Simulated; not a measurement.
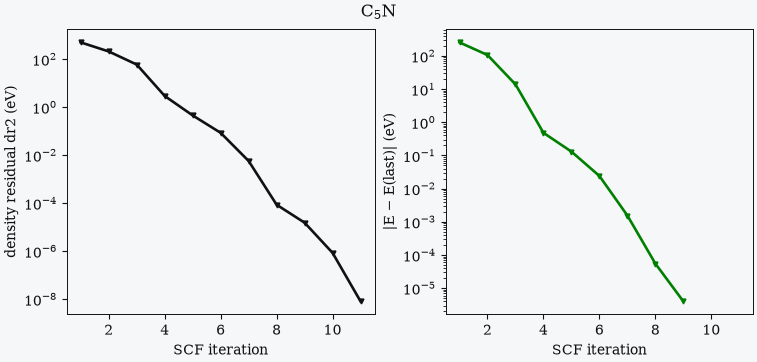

The plot shows the SCF iterations of a calculation: density residual dr2, distance of the Harris–Foulkes energy from its last value. Energy differences below 3 × 10⁻⁶ eV aren't drawn. The starting density is a sum of atomic densities corrected by a trained network.

C₅N (6 atoms in the cell), run with an electronic-structure code.

```
crystal:
  lattice:
    - [1.64111315, 0.0, 0.0]
    - [-0.82055657, 1.42124568, 0.0]
    - [0.0, 0.0, 4.23426295]
  atoms:
    - { symbol: C, position: [0.3333333333, 0.6666666667, 0.5] }
    - { symbol: C, position: [0.0, 0.5, 0.0] }
    - { symbol: C, position: [0.5, 0.0, 0.0] }
    - { symbol: C, position: [0.5, 0.5, 0.0] }
    - { symbol: C, position: [0.6666666667, 0.3333333333, 0.5] }
    - { symbol: "N", position: [0.0, 0.0, 0.5] }
basis:
  ecutwfc: 420
kpoints:
  mp_grid: { grid: [12, 12, 6] }
hamiltonian:
  xc: pbe
scf:
  occupations: { method: gaussian, width: 0.1 }
  max_iter: 60
output:
  forces: true
  eigenvalues: true
  stress: true
```

Run as:
```bash
dft run input.yaml --threads 1 --pin off --max-ram 2560MiB --backend cpu --events-out ev --progress --plain --runs-dir out
```

### Did the calculation converge?

The run converged; it took 11 iterations. The residual falls at every step.

### What is the residual at the start and at the end?

It starts near 500 and ends near 8 × 10⁻⁹ eV.

### Is anything amiss with this input?

The input holds a fault (a lattice far too small). The SCF closed all the same, which doesn't make the results meaningful for the real system.

The run behind this (6 atoms in its input) took 1.9 s of wall time on one thread of Intel Xeon Platinum 8488C (Sapphire Rapids), with a peak memory of 0.32 GiB. The host was shared, and the program was a development build.
